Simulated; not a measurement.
# Magnetic state of NaGdSe2 from several starts

Wanted: the moments of NaGdSe2 and the energy of each order that was tried.

Calculated with an electronic-structure code; LDA with U = 6 eV on Gd f; plane-wave spin-polarised DFT, collinear, default PAW files, self-consistent single point.

In doubt: couplings from runs with rigid moments are approximate, which bears on exchange couplings and what follows from them.

## (1) The starting structure

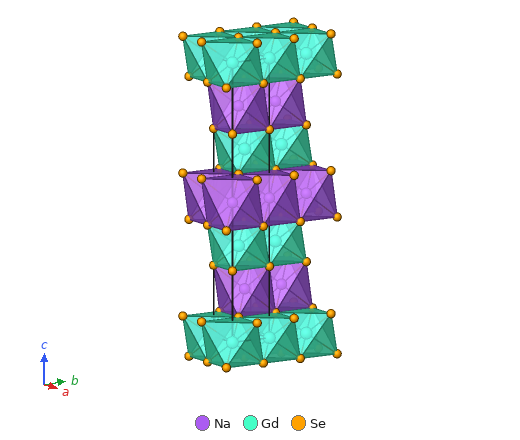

The starting structure, seen slightly off an axis (sodium purple, gadolinium teal, selenium orange). 1×2×1 cells are drawn. This picture shows the conventional cell, with its axes. Some periodic images of atoms are drawn too.

## (2) Start 1: ferro +

The first start has every moment pointing the same way.

File input.yaml:

```yaml
crystal:
  lattice:
    - [2.0853537864, 1.20397957, 6.9123453563]
    - [-2.0853537864, 1.20397957, 6.9123453563]
    - [0.0, -2.4079591399, 6.9123453563]
  atoms:
    - { symbol: Na, position: [0.5, 0.5, 0.5] }
    - { symbol: Gd, position: [0.0, 0.0, 0.0], spin: 7.0 }
    - { symbol: Se, position: [0.74453381, 0.74453381, 0.74453381] }
    - { symbol: Se, position: [0.25546619, 0.25546619, 0.25546619] }
magnetization:
  spin_polarized: true
kpoints:
  mp_grid: { grid: [8, 8, 8] }
hamiltonian:
  xc: lda
  hubbard:
    sites: [{ species: Gd, l: f, u_eff: 6.0 }]
    projectors: ortho-atomic
scf:
  occupations: { method: fermi_dirac, width: 0.05 }
  lower_state_search: "off"
checkpoint:
  write: ground.run
  compress: false
  write_wavefunctions: false
  write_every: 100000
```

Command:

```sh
$ dft run input.yaml --threads 4 --pin off --max-ram 8192MiB --backend cpu --events-out ev --progress --plain --runs-dir out
```

Numbers of over 12 decimals in the logs are rounded to 6 here.

Output:

```text
basis.fft_grid_basis auto: the FFT boxes are laid along the combinations [[1, 0, -1], [0, 1, -1], [0, 0, 1]] of the cell's own vectors, 4.171, 4.171 and 7.320 Å long. The dense box has 30×30×50 points. Along the cell's own vectors, as sized, it would have 50×50×50, 2.78 times as many. Of the 12 symmetry operations that the crystal satisfies within crystal.symmetry.tolerance (time reversal apart; of a slab, those that [...]
Engine: dft, x86_64-unknown-linux-gnu
Pseudopotentials: kind: paw
Pseudopotential: Na, paw, valence charge 9, recommended cutoff 420 eV (normal), Na.paw
Pseudopotential: Gd, paw, valence charge 18, recommended cutoff 420 eV (normal), Gd.paw
Pseudopotential: Se, paw, valence charge 16, recommended cutoff 420 eV (normal), Se.paw
Functional definition: SPW92
  exchange = slater_x
  correlation = pw_c
Crystal: 4 atoms, lattice volume = 104.130 Å³
Basis set: ecut = 420 eV, 2015 PW (Γ), FFT grids on a1−a3, a2−a3, a3
Bands: 40, of which v1, the nominal top of the filled ones, is band 30 counted from 1 (29 counted from 0)
Symmetry: 12 space group operations
Space group: R-3m (ITA 166), of the structure as read, at distance tolerance 4.7e-5 Å
Magnetic group: BNS 166.97 (UNI 1327), of the structure as read, at distance tolerance 4.7e-5 Å
k-points: 65 of 512
Non-local potential: Na, projectors of the file, l = 0: 3, l = 1: 2, l = 2: 1
Non-local potential: Gd, projectors of the file, l = 0: 3, l = 1: 2, l = 2: 2, l = 3: 3
Non-local potential: Se, projectors of the file, l = 0: 2, l = 1: 2, l = 2: 3, l = 3: 1
PAW form: soft (Blöchl's): semilocal exchange-correlation on the pseudo side does not see the compensation charge
PAW frozen core: Na, regenerated for the run's functional, and the local potential with it (the file was generated under x = pbe(κ = 0.804, μ = 0.219515), c = pbe(β = 0.066725))
PAW frozen core: Gd, regenerated for the run's functional, and the local potential with it (the file was generated under x = pbe(κ = 0.804, μ = 0.219515), c = pbe(β = 0.066725))
PAW frozen core: Se, regenerated for the run's functional, and the local potential with it (the file was generated under x = pbe(κ = 0.804, μ = 0.219515), c = pbe(β = 0.066725))
PAW one-centre angular grid: Na, 110 points (default); XC on 64 Gauss nodes
PAW one-centre angular grid: Gd, 590 points (default); XC on 64 Gauss nodes
PAW one-centre angular grid: Se, 590 points (default); XC on 64 Gauss nodes
Initial density: superposition of atomic densities (chi_scale 0.1, normalization cell, long waves kept (reshape's long-wave potential 0.02 eV rms))
Starting moments: Σ|m| = 7 μB on 1 of 4 sites
Initial wavefunctions: pseudopotential atomic-orbital guess
Functional: x = slater, c = lda
SCF iter   1: F=—  HF=-21366.304906 eV  |F-HF|=—  |Δ(HF+E_count)|=         —  Δρ=1.56e-1 (↑1.56e-1 ↓7.58e-2)  dr2=5.99e1  dr2_m=6.40e0  M=5.517 μB ∫|m|=5.647 μB  β_m=0.30  ethr=3.10e-3  ⟨swp⟩=6.1  Hψ=21506  notcnv=0  defer=1
preconditioner: auto → Kerker (q_TF=auto, 2.482 Å⁻¹)  [metal: Δε(μ)=0.006 eV  Ē_g=8.380 eV  σ=0.050 eV  W_gap=0.03  n_scr=28 (ndim 8)  ℏωp=17.5 eV  f_vac=0.001  D(μ)=15.85/eV (n_scr^D=256)]
spin=Collinear: Kerker preconditioning applied to the charge; magnetization (m = ρ↑ − ρ↓) channel mixes plain (no charge-response kernel on spin).
SCF iter   2: F=—  HF=-21367.658433 eV  |F-HF|=—  |Δ(HF+E_count)|=    1.35e0  Δρ=1.59e-1 (↑9.05e-2 ↓1.59e-1)  dr2=4.10e0  dr2_m=1.46e1  M=7.000 μB ∫|m|=7.378 μB  β_m=1.00  ethr=3.10e-3  ⟨swp⟩=4.2  Hψ=12371  notcnv=0  defer=227
preconditioner: auto → Resta (q_TF=auto, 2.482 Å⁻¹)  ε∞=4.9  [insulator: Δε(μ)=1.094 eV  Ē_g=8.860 eV  σ=0.050 eV  W_gap=1.00  n_scr=28 (ndim 8)  ℏωp=17.5 eV  f_vac=0.000  D(μ)=0.00/eV (n_scr^D=0)  ε∞_Penn≈4.9]
spin=Collinear: Resta preconditioning applied to the charge; magnetization (m = ρ↑ − ρ↓) channel mixes plain (no charge-response kernel on spin).
SCF iter   3: F=—  HF=-21362.879824 eV  |F-HF|=—  |Δ(HF+E_count)|=    4.78e0  Δρ=3.33e-2 (↑1.32e-2 ↓3.33e-2)  dr2=1.21e0  dr2_m=1.78e-1  M=7.000 μB ∫|m|=7.324 μB  β_m=1.00  ethr=3.10e-3  ⟨swp⟩=3.9  Hψ=12169  notcnv=0  defer=232
SCF iter   4: F=—  HF=-21364.308804 eV  |F-HF|=—  |Δ(HF+E_count)|=    1.43e0  Δρ=7.64e-3 (↑7.64e-3 ↓6.35e-3)  dr2=1.02e-1  dr2_m=1.42e-2  M=7.000 μB ∫|m|=7.217 μB  β_m=0.30  ethr=2.06e-3  ⟨swp⟩=4.3  Hψ=12918  notcnv=0  defer=383
Mixer restart at iter 4: flushing history
spin-set hold released at iteration 4 (site moments contracting): the magnetisation degrees of freedom join the quasi-Newton model from the next iteration; the mixer history was flushed
SCF iter   5: F=—  HF=-21365.386777 eV  |F-HF|=—  |Δ(HF+E_count)|=    1.08e0  Δρ=5.75e-3 (↑4.28e-3 ↓5.75e-3)  dr2=6.25e-2  dr2_m=3.83e-3  M=7.000 μB ∫|m|=7.236 μB  β_m=0.61  ethr=1.73e-4  ⟨swp⟩=3.9  Hψ=9626  notcnv=0  defer=406
SCF iter   6: F=—  HF=-21366.525413 eV  |F-HF|=—  |Δ(HF+E_count)|=    1.14e0  Δρ=2.82e-3 (↑2.22e-3 ↓2.82e-3)  dr2=3.49e-2  dr2_m=1.98e-4  M=7.000 μB ∫|m|=7.225 μB  β_m=0.53  ethr=1.06e-4  ⟨swp⟩=3.1  Hψ=9307  notcnv=0  defer=393
SCF iter   7: F=—  HF=-21366.494678 eV  |F-HF|=—  |Δ(HF+E_count)|=   3.07e-2  Δρ=1.16e-3 (↑1.16e-3 ↓1.06e-3)  dr2=2.15e-3  dr2_m=8.22e-4  M=7.000 μB ∫|m|=7.221 μB  β_m=0.76  ethr=5.92e-5  ⟨swp⟩=3.4  Hψ=9929  notcnv=0  defer=370
SCF iter   8: F=—  HF=-21366.494182 eV  |F-HF|=—  |Δ(HF+E_count)|=   4.96e-4  Δρ=3.54e-4 (↑3.54e-4 ↓2.98e-4)  dr2=4.84e-4  dr2_m=2.43e-5  M=7.000 μB ∫|m|=7.219 μB  β_m=0.88  ethr=3.64e-6  ⟨swp⟩=2.2  Hψ=8079  notcnv=0  defer=348
SCF iter   9: F=—  HF=-21366.494158 eV  |F-HF|=—  |Δ(HF+E_count)|=   2.37e-5  Δρ=9.60e-5 (↑9.60e-5 ↓8.50e-5)  dr2=5.48e-5  dr2_m=8.74e-7  M=7.000 μB ∫|m|=7.219 μB  β_m=0.84  ethr=8.21e-7  ⟨swp⟩=2.0  Hψ=8461  notcnv=0  defer=348
SCF iter  10: F=—  HF=-21366.494134 eV  |F-HF|=—  |Δ(HF+E_count)|=   2.39e-5  Δρ=4.31e-5 (↑4.31e-5 ↓3.90e-5)  dr2=1.22e-5  dr2_m=1.17e-7  M=7.000 μB ∫|m|=7.219 μB  β_m=0.85  ethr=9.28e-8  ⟨swp⟩=2.0  Hψ=8737  notcnv=0  defer=345
SCF iter  11: F=—  HF=-21366.494132 eV  |F-HF|=—  |Δ(HF+E_count)|=   2.58e-6  Δρ=1.26e-5 (↑1.26e-5 ↓1.18e-5)  dr2=1.07e-6  dr2_m=9.63e-9  M=7.000 μB ∫|m|=7.219 μB  β_m=0.85  ethr=2.07e-8  ⟨swp⟩=2.0  Hψ=8564  notcnv=0  defer=345
SCF iter  12: F=-21366.494132 eV  HF=-21366.494132 eV  |F-HF|=1.45e-8  |Δ(HF+E_count)|=   8.06e-8  Δρ=3.67e-6 (↑3.28e-6 ↓3.67e-6)  dr2=7.05e-8  dr2_m=2.99e-10  M=7.000 μB ∫|m|=7.219 μB  ethr=1.69e-10  ⟨swp⟩=9.1  Hψ=23206  notcnv=0
SCF 1 converged in 12 iterations: F = -21366.494132 eV  dr2 = 7.05e-8
  greatest PAW one-centre occupation: 1.000 electrons in one spin orbital (limit 2), on the Se atom at site 3 (counted from 0), in its partial waves of l = 2
SCF converged after 12 iterations
Magnetization: 7.0000 μB (33.0000 up, 26.0000 down)
Absolute magnetization: 7.2145 μB (∫|ρ↑−ρ↓|, with the PAW one-centre terms)
Spin contamination: 0.0118 ħ² per cell (⟨S²⟩ above its minimum at these occupations)
Per-site moments (μB) at R_I (Å): [(-0.00410225, 1.250437), (7.005548, 1.195939), (-0.039652, 1.195939), (-0.039652, 1.195939)]
Free energy (F): -21366.494132 eV
Harris-Foulkes:  -21366.494132 eV  (|F-HF|=1.45e-8)
Internal energy: -21366.494132 eV  (E = F + TS)
E sigma→0 (E₀):  -21366.494132 eV
Entropy (-TS):   -0.000000 eV (-0.000 meV/atom)
Fermi energy:    7.981695 eV
--- Per-component energies (eV) ---
  E_band       = -1067.199453
  E_kinetic    = 765.313520
  E_local      = -8629.055426  (includes V_loc(G=0)·N_el)
  E_nonlocal   = -771.082313
  E_hartree    = 3904.722039
  E_xc         = -479.233942
  E_vxc        = -502.407000  (∫ρ·V_xc dr)
  E_hubbard    = 0.144666  (on-site DFT+U / exact-exchange correction)
  E_vhub       = -20.815589  (the Hubbard potential's part of the band-sum identity)
  E_paw        = -10141.964646  (= ΣΔE_a)
  E_vpaw       = 281.408082  (= ΣTr[D̂ρ^β])
  E_aug_tail   = -0.001226  (compensation charges beyond the density's cutoff)
  E_ewald      = -6021.191451
  E_core_change = 5.854648  (= ΣΔE_core)
  E_smearing   = -0.000000  (= −TS)
  E_closure    = 0.000000  (closes the sum)
  Σ components = -21366.494132   (vs F -21366.494132, Δ=0.00e0)
Occupation matrices written to <dir>
```

Elapsed: 7 s, on 4 threads of AMD EPYC 7R43, shared host; peak memory 0.79 GiB.

Site moment by atom:

```
atom  site moment (μB)
 Na1              0.00
 Gd2              7.01
 Se3             -0.04
 Se4             -0.04
```

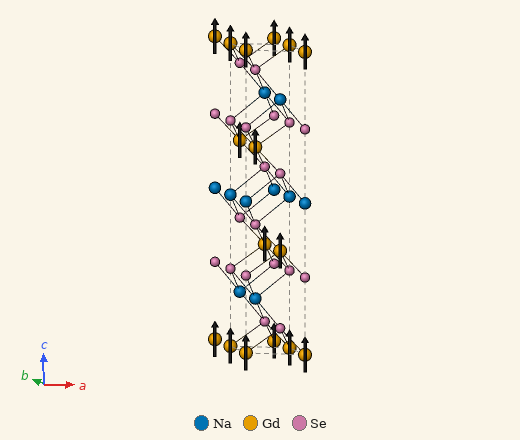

Site moment as arrows, the longest 7.01 μB. Up and down stand for the sign. Arrows give size and sign along the axis of quantisation, drawn up and down the page. Bonds to atoms that aren't drawn are left out. 1×2×1 conventional cells are drawn. Some periodic images of atoms are drawn too.

The run ends ferromagnetic, with moments up to 7.01 μB.

## (3) Order 2, typed as antiferro q=(0,0,1/2) +−

Wavevectors q are in fractions of the reciprocal vectors of the first cell as typed.

Opposed moments come next; the k mesh has the same density, so that energies compare.

This order needs a doubled cell of 8 atoms.

input.yaml, the sections that differ from step 2:

```yaml
crystal:
  lattice:
    - [2.0853537864, 1.20397957, 6.9123453563]
    - [-2.0853537864, 1.20397957, 6.9123453563]
    - [0.0, -4.8159182798, 13.8246907126]
  atoms:
    - { symbol: Na, position: [0.5, 0.5, 0.25] }
    - { symbol: Na, position: [0.5, 0.5, 0.75] }
    - { symbol: Gd, position: [0.0, 0.0, 0.0], spin: 7.0 }
    - { symbol: Gd, position: [0.0, 0.0, 0.5], spin: -7.0 }
    - { symbol: Se, position: [0.74453381, 0.74453381, 0.372266905] }
    - { symbol: Se, position: [0.74453381, 0.74453381, 0.872266905] }
    - { symbol: Se, position: [0.25546619, 0.25546619, 0.127733095] }
    - { symbol: Se, position: [0.25546619, 0.25546619, 0.627733095] }
kpoints:
  mp_grid: { grid: [8, 8, 4] }
# magnetization, hamiltonian, scf, checkpoint: as in step 2
```

Output:

```text
[...]
Crystal: 8 atoms, lattice volume = 208.260 Å³
Basis set: ecut = 420 eV, 4047 PW (Γ), FFT grids on a1−a2, a2, −a1−a2+a3
Bands: 80, of which v1, the nominal top of the filled ones, is band 59 counted from 1 (58 counted from 0)
Symmetry: 4 space group operations
[...]
k-points: 78 of 256
[...]
Starting moments: Σ|m| = 14 μB on 2 of 8 sites
Starting magnetic order: antiferromagnet; a translation exchanges its spin sublattices: spin-degenerate at every k-point
[...]
SCF iter   1: F=—  HF=-42732.768294 eV  |F-HF|=—  |Δ(HF+E_count)|=         —  Δρ=1.23e-1 (↑1.23e-1 ↓1.23e-1)  dr2=1.24e2  dr2_m=1.24e1  M=0.000 μB ∫|m|=11.246 μB  β_m=0.30  ethr=3.10e-3  ⟨swp⟩=6.0  Hψ=25015  notcnv=0  defer=115
[...]
SCF iter  13: F=-42732.989884 eV  HF=-42732.989884 eV  |F-HF|=6.26e-10  |Δ(HF+E_count)|=   3.57e-8  Δρ=6.85e-7 (↑6.85e-7 ↓6.85e-7)  dr2=4.65e-9  dr2_m=2.55e-10  M=0.000 μB ∫|m|=14.349 μB  ethr=8.47e-11  ⟨swp⟩=11.3  Hψ=25100  notcnv=0
SCF 1 converged in 13 iterations: F = -42732.989884 eV  dr2 = 4.65e-9
[...]
SCF converged after 13 iterations
Magnetization: 0.0000 μB (59.0000 up, 59.0000 down)
Absolute magnetization: 14.3476 μB (∫|ρ↑−ρ↓|, with the PAW one-centre terms)
[...]
Per-site moments (μB) at R_I (Å): [(3.3015830057424536e-16, 1.250437), (-3.4458468948208083e-16, 1.250437), (7.008407, 1.195939), (-7.008407, 1.195939), (0.012561, 1.195939), (-0.012561, 1.195939), (-0.012561, 1.195939), (0.012561, 1.195939)]
Free energy (F): -42732.989884 eV
[...]
Internal energy: -42732.989884 eV  (E = F + TS)
E sigma→0 (E₀):  -42732.989884 eV
Fermi energy:    8.033492 eV
[...]
Occupation matrices written to <dir>
```

Wall time 22 s (4 threads); peak memory 2.2 GiB; 85 s of CPU time.

Site moment by atom:

```
atom  site moment (μB)
 Na1              0.00
 Na2              0.00
 Gd3              7.01
 Gd4             -7.01
 Se5              0.01
 Se6             -0.01
 Se7             -0.01
 Se8              0.01
```

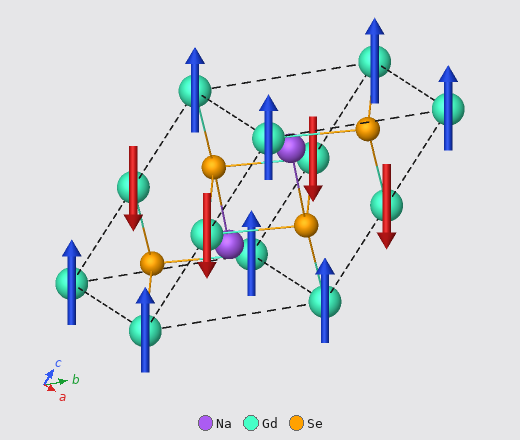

Site moment as arrows, the longest 7.01 μB. Up and down stand for the sign. Arrows give size and sign along the axis of quantisation, drawn up and down the page. The two directions have two colours. Bonds to atoms that aren't drawn are left out. Some periodic images of atoms are drawn too.

The run ends antiferromagnetic, with moments up to 7.01 μB, 0.203 meV an atom below the first run in free energy.

## (4) The states side by side

Lowest of the starts tried; no proof of the ground state. Ranking, by row:

```
             typed order        final state  order kept  energy over the lowest (meV an atom)  energy (meV a magnetic atom)  largest moment (μB)  net moment (μB a cell)  atoms
antiferro q=(0,0,1/2) +-  antiferromagnetic         yes                                     0                             0                7.008                       0      8
                 ferro +      ferromagnetic         yes                                 0.203                          0.81                7.006                       7      4
```

## (5) Results

```
lowest state found                : antiferromagnetic (typed antiferro q=(0,0,1/2) +−)
largest site moment in that state : 7.01 μB
net moment a cell in that state   : 0 μB
next state                        : ferromagnetic, 0.810 meV a magnetic atom higher
```

In words: Of the runs that finished, the antiferromagnetic state from the start «antiferro q=(0,0,1/2) +−» lies lowest, with moments up to 7.01 μB, 0.81 meV a magnetic atom below the next, a ferromagnetic state. The two lowest states lie so close that the mesh, the functional or spin–orbit coupling could swap them. The moments on Gd change by no more than 1 % between the orders, so they keep their size. A coupling run on the lowest state with moments reads a negative rotation (-0.30 meV a cell at q = (0.12, -0.12, 0.00) of its cell, a point of a coarse mesh), so another order, collinear or not, may lie lower; for orders in the ranking the self-consistent energies outweigh this reading.

**Limits.** Only 2 distinct end states were reached, which is no proof of the ground state: further patterns and wavevectors are not in the ranking. The cell is a computed entry of a database, at its computed volume; whether it is the phase that this substance takes at low temperature was not checked, so the results belong to this structure alone. The program's own search for lower states was off in the run that this rests on. The 4f shell is half filled, so it carries no orbital moment to first order.

[Logs and program files are shortened in this print: banners, set-up blocks, solver, clock and traceback lines can be left out without a mark of their own.]

[Logs are printed without paths, hosts, clocks, repeated set-up lines and the standing remarks that a program may print on its own settings, such as how far it seeks lower states.]

[Hosts, paths, dates, database ids (printed as entryN), source tags and the programs' standing remarks are cut or masked in the printed files.]

[Where a cell is said to come from a database of computed structures, the database is the Materials Project.]
